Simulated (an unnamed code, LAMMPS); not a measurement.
# An extra electron or hole in a frame of Zn2+ PF6- in dimethyl carbonate and dimethyl sulfoxide from 300 K (135 atoms)

Aim: add and remove one electron in a frame of Zn2+ PF6- in dimethyl carbonate and dimethyl sulfoxide from 300 K (135 atoms), with atoms held and relaxed, and read trapping energy and localisation.

Calculated with the unnamed code; Kohn-Sham DFT, PBE+D4, PAW (set soft_2), plane waves.

## (1) The structure

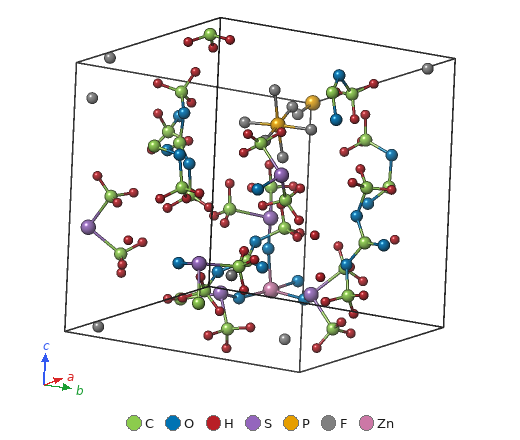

The cell as given, from a free direction (carbon green, oxygen blue, hydrogen red, sulfur purple, phosphorus orange, fluorine grey, zinc pink). Bonds to atoms that aren't drawn are left out. Some periodic images of atoms are drawn too.

The cell holds 135 atoms: 27 C, 21 O, 66 H, 6 S, 2 P, 12 F and 1 Zn. Its edges and angles: a = 11.755 Å, b = 11.755 Å, c = 11.755 Å, α = 90.0°, β = 90.0°, γ = 90.0°. 5 dimethyl carbonate, 6 dimethyl sulfoxide, 1 Zn2+, 2 PF6- placed at random, at 1.3 g/cm³; overlaps pushed apart, then 10 ps at 550 K with stiff harmonic cages for PF6 and BF4 with UFF radii; divalent ions of Li, Roberts, Chakravorty and Merz (J. Chem. Theory Comput. 9, 2733 (2013)); MMFF94 bonds, angles, torsions, charges and radii (Halgren, J. Comput. Chem. 17, 490 (1996)) in harmonic and 12-6 forms; charges of ions scaled by 0.8. Snapshot after 30 ps at 300 K and fixed volume.

What the set-up can't give: The network of contacts between molecules at the start is that of the classical potential that made the cell, and needn't be the one that DFT or experiment would give. Sampling is at Γ alone, for a cell whose shortest periodic width is 12 Å. The liquid is relaxed first, so the results are those of a frozen frame at zero temperature.

## (2) Single point at the start

A single point comes first, to see the forces before anything moves.

The input, input.yaml:

```yaml
crystal:
  lattice:
    - [11.7547, 0.0, 0.0]
    - [0.0, 11.7547, 0.0]
    - [0.0, 0.0, 11.7547]
  atoms:
    - { symbol: C, position: [0.41332, 0.33491, 0.13318] }
    - { symbol: O, position: [0.37687, 0.41001, 0.22101] }
    - { symbol: C, position: [0.45737, 0.48231, 0.26048] }
    - { symbol: O, position: [0.55131, 0.4925, 0.22117] }
    - { symbol: O, position: [0.41682, 0.53954, 0.34612] }
    - { symbol: C, position: [0.48987, 0.61645, 0.39584] }
    - { symbol: H, position: [0.47662, 0.2779, 0.16524] }
    - { symbol: H, position: [0.44885, 0.38157, 0.05799] }
    - { symbol: H, position: [0.33263, 0.29162, 0.11372] }
    - { symbol: H, position: [0.45495, 0.70207, 0.39652] }
    - { symbol: H, position: [0.49913, 0.59179, 0.47899] }
    - { symbol: H, position: [0.57199, 0.62247, 0.35038] }
    - { symbol: C, position: [0.84379, 0.66436, 0.84255] }
    - { symbol: O, position: [0.90513, 0.5696, 0.8875] }
    - { symbol: C, position: [0.96487, 0.50811, 0.80413] }
    - { symbol: O, position: [0.96954, 0.52646, 0.70499] }
    - { symbol: O, position: [0.02709, 0.42825, 0.86196] }
    - { symbol: C, position: [0.08283, 0.35166, 0.78273] }
    - { symbol: H, position: [0.8521, 0.67479, 0.74985] }
    - { symbol: H, position: [0.86914, 0.7392, 0.88829] }
    - { symbol: H, position: [0.75135, 0.65147, 0.86309] }
    - { symbol: H, position: [0.11975, 0.28241, 0.83352] }
    - { symbol: H, position: [0.02344, 0.32047, 0.72168] }
    - { symbol: H, position: [0.1553, 0.39448, 0.74304] }
    - { symbol: C, position: [0.51859, 0.92585, 0.76608] }
    - { symbol: O, position: [0.59953, 0.98989, 0.7063] }
    - { symbol: C, position: [0.57672, 0.9983, 0.59231] }
    - { symbol: O, position: [0.49397, 0.9616, 0.53917] }
    - { symbol: O, position: [0.66914, 0.05123, 0.5529] }
    - { symbol: C, position: [0.65533, 0.0758, 0.43665] }
    - { symbol: H, position: [0.43358, 0.96016, 0.78024] }
    - { symbol: H, position: [0.54222, 0.90547, 0.85351] }
    [... 97 atom lines left out ...]
    - { symbol: F, position: [0.01965, 0.0614, 0.87413] }
    - { symbol: F, position: [0.98836, 0.101, 0.05839] }
    - { symbol: F, position: [0.90299, 0.944, 0.96987] }
    - { symbol: F, position: [0.02979, 0.91374, 0.10488] }
    - { symbol: F, position: [0.09217, 0.88974, 0.92782] }
    - { symbol: Zn, position: [0.07551, 0.81924, 0.26634] }
kpoints:
  mp_grid: { grid: [1, 1, 1] }
hamiltonian:
  xc: pbe
  dispersion: d4
scf:
  occupations: { method: fixed }
output:
  forces: true
```

Started as:

```console
$ dft run input.yaml --threads 4 --pin off --max-ram 12288MiB --backend cpu --events-out ev --progress --plain --runs-dir out
```

Numbers of over 12 decimals in the logs are rounded to 6 here.

The program printed:

```text
Engine: dft, x86_64-unknown-linux-gnu
Pseudopotentials: kind: paw
Pseudopotential: C, paw, valence charge 4, recommended cutoff 420 eV (normal), C.paw
Pseudopotential: O, paw, valence charge 6, recommended cutoff 420 eV (normal), O.paw
Pseudopotential: H, paw, valence charge 1, recommended cutoff 420 eV (normal), H.paw
Pseudopotential: S, paw, valence charge 6, recommended cutoff 420 eV (normal), S.paw
Pseudopotential: P, paw, valence charge 5, recommended cutoff 420 eV (normal), P.paw
Pseudopotential: F, paw, valence charge 7, recommended cutoff 420 eV (normal), F.paw
Pseudopotential: Zn, paw, valence charge 12, recommended cutoff 420 eV (normal), Zn.paw
[... 5 lines on functional and potentials left out ...]
Crystal: 135 atoms, lattice volume = 1624.182 Å³
Basis set: ecut = 420 eV, 31559 PW (Γ), exchange–correlation on 160×160×160 points (8 copies of the dense FFT grid, shifted against one another)
Bands: 356, of which v1, the nominal top of the filled ones, is band 221 counted from 1 (220 counted from 0)
Symmetry: 1 space group operations
Space group: P1 (ITA 1), of the structure as read, at distance tolerance 1.2e-4 Å
k-points: 1
[... 15 lines on functional and potentials left out ...]
Initial density: superposition of atomic densities (neutral atoms: chi_scale 0, normalization atom), corrected by the library's trained network
Initial wavefunctions: pseudopotential atomic-orbital guess
Functional: x = pbe(κ = 0.804, μ = 0.219515), c = pbe(β = 0.066725)
SCF iter   1: F=—  HF=-39685.573713 eV  |F-HF|=—  |Δ(HF+E_count)|=         —  Δρ=5.77e-3  dr2=7.54e-1  ethr=1.77e-3  ⟨swp⟩=6.0  Hψ=1158  notcnv=0  defer=133
preconditioner: auto → Resta (q_TF=auto, 2.196 Å⁻¹)  ε∞=2.5  [insulator: Δε(μ)=4.458 eV  Ē_g=15.521 eV  n_scr=256 (ndim 8)  ℏωp=18.8 eV  f_vac=0.290  ε∞_Penn≈2.5]
SCF iter   2: F=—  HF=-39685.415331 eV  |F-HF|=—  |Δ(HF+E_count)|=   1.58e-1  Δρ=3.28e-3  dr2=1.71e-1  ethr=1.71e-4  ⟨swp⟩=3.0  Hψ=570  notcnv=0  defer=133
SCF iter   3: F=—  HF=-39685.393426 eV  |F-HF|=—  |Δ(HF+E_count)|=   2.19e-2  Δρ=1.43e-3  dr2=5.90e-2  ethr=3.88e-5  ⟨swp⟩=3.0  Hψ=430  notcnv=0  defer=64
automatic band count: iteration 3 solves 287 bands in place of 356: the levels show a gap, and the empty bands left out lie too high to hold charge; the band table lists the bands solved (type scf.n_extra_bands for more)
SCF iter   4: F=—  HF=-39685.382840 eV  |F-HF|=—  |Δ(HF+E_count)|=   1.06e-2  Δρ=4.56e-4  dr2=5.78e-3  ethr=1.33e-5  ⟨swp⟩=4.0  Hψ=422  notcnv=0  defer=64
SCF iter   5: F=—  HF=-39685.381689 eV  |F-HF|=—  |Δ(HF+E_count)|=   1.15e-3  Δρ=2.50e-4  dr2=1.13e-3  ethr=1.31e-6  ⟨swp⟩=2.0  Hψ=486  notcnv=0  defer=64
SCF iter   6: F=—  HF=-39685.381520 eV  |F-HF|=—  |Δ(HF+E_count)|=   1.69e-4  Δρ=1.35e-4  dr2=2.72e-4  ethr=2.55e-7  ⟨swp⟩=3.0  Hψ=451  notcnv=0  defer=64
SCF iter   7: F=—  HF=-39685.381489 eV  |F-HF|=—  |Δ(HF+E_count)|=   3.09e-5  Δρ=4.55e-5  dr2=3.33e-5  ethr=6.14e-8  ⟨swp⟩=3.0  Hψ=454  notcnv=0  defer=63
SCF iter   8: F=—  HF=-39685.381884 eV  |F-HF|=—  |Δ(HF+E_count)|=   3.94e-4  Δρ=1.85e-5  dr2=4.84e-6  ethr=7.53e-9  ⟨swp⟩=3.0  Hψ=457  notcnv=0  defer=61
SCF iter   9: F=—  HF=-39685.381884 eV  |F-HF|=—  |Δ(HF+E_count)|=   4.18e-8  Δρ=5.89e-6  dr2=5.78e-7  ethr=1.09e-9  ⟨swp⟩=3.0  Hψ=450  notcnv=0  defer=61
SCF iter  10: F=—  HF=-39685.381884 eV  |F-HF|=—  |Δ(HF+E_count)|=   9.53e-8  Δρ=2.72e-6  dr2=1.21e-7  ethr=2.26e-11  ⟨swp⟩=5.0  Hψ=968  notcnv=0
SCF iter  11: F=-39685.381884 eV  HF=-39685.381884 eV  |F-HF|=1.46e-8  |Δ(HF+E_count)|=   6.87e-9  Δρ=1.23e-6  dr2=2.31e-8  ethr=2.26e-11  ⟨swp⟩=5.0  Hψ=914  notcnv=0
SCF 1 converged in 11 iterations: F = -39685.381884 eV  dr2 = 2.31e-8
  greatest PAW one-centre occupation: 0.990 electrons in one spin orbital (limit 2), on the Zn atom at site 134 (counted from 0), in its partial waves of l = 2
SCF converged after 11 iterations
Free energy (F): -39685.381884 eV
Harris-Foulkes:  -39685.381884 eV  (|F-HF|=1.46e-8)
Internal energy: -39685.381884 eV  (E = F + TS)
E sigma→0 (E₀):  -39685.381884 eV
Fermi energy:    -0.140905 eV
--- Per-component energies (eV) ---
  E_band       = -3760.970545
  E_kinetic    = 10523.158842
  E_local      = -44634.258948  (includes V_loc(G=0)·N_el)
  E_nonlocal   = 3594.174789
  E_hartree    = 17633.167129
  E_xc         = -5236.745327
  E_vxc        = -6268.199928  (∫ρ·V_xc dr)
  E_paw        = -15033.518180  (= ΣΔE_a)
  E_vpaw       = -2242.168446  (= ΣTr[D̂ρ^β])
  E_aug_tail   = -0.014095  (compensation charges beyond the density's cutoff)
  E_ewald      = -6524.394381
  E_disp       = -6.951711  (pairwise vdW)
  E_smearing   = -0.000000  (= −TS)
  E_closure    = -0.000000  (closes the sum)
  Σ components = -39685.381884   (vs F -39685.381884, Δ=0.00e0)
--- Forces (eV/Å), atoms counted from 1 ---
  atom   1  C     -0.55082477     0.54988108    -0.97694890
  atom   2  O     -0.10042197     0.76439704     0.88133894
  atom   3  C     -0.13662855    -0.96006989    -1.39636287
  atom   4  O      1.09335166    -0.17728953    -0.66330703
  atom   5  O     -2.18867620    -0.35626540     0.24803899
  atom   6  C      1.39686408     2.17638432    -1.24724701
  atom   7  H      0.55549445    -0.77758252     0.20389514
  atom   8  H     -0.39560348    -0.22828901     0.53098818
  atom   9  H      0.39654051    -0.24507013    -0.37085262
  atom  10  H     -0.48527155     0.20822214    -0.12191474
  atom  11  H      0.58453005    -0.62622804     2.67516608
  atom  12  H     -0.32720086    -0.19415820     0.23131999
  atom  13  C     -1.83429414    -0.10074900     0.17235531
  atom  14  O      1.09691996    -1.15233092    -1.55950526
[...]
atom 134  F     -0.16239911    -1.87363232    -0.70408956
  atom 135  Zn    -0.74487525     0.45848403    -0.42562072
  max |Σ_I F_I| component: 9.72e-5 eV/Å
```

Wall time 23 s (4 threads of Intel Xeon at 2.80GHz (Skylake/Cascade Lake), shared host); peak memory 1.9 GiB; 79 s of CPU time.

The column dr2 measures how far the density is from self-consistency, as an energy; F and HF (Harris–Foulkes) agree once it is small.

The r.m.s. force at the start is 0.93 eV/Å.

(Part 1 of 5 ends here.)

[Logs are printed without paths, hosts, clocks, repeated set-up lines and the standing remarks that a program may print on its own settings, such as how far it seeks lower states.]

[Hosts, paths, dates, database ids (printed as entryN), source tags and the programs' standing remarks are cut or masked in the printed files.]

[The MMFF94 radii named for the starting cell were scaled by 0.96; in molecules described by MMFF94, hydrogen bound to N, O or S took a small fixed 12-6 site in their place.]
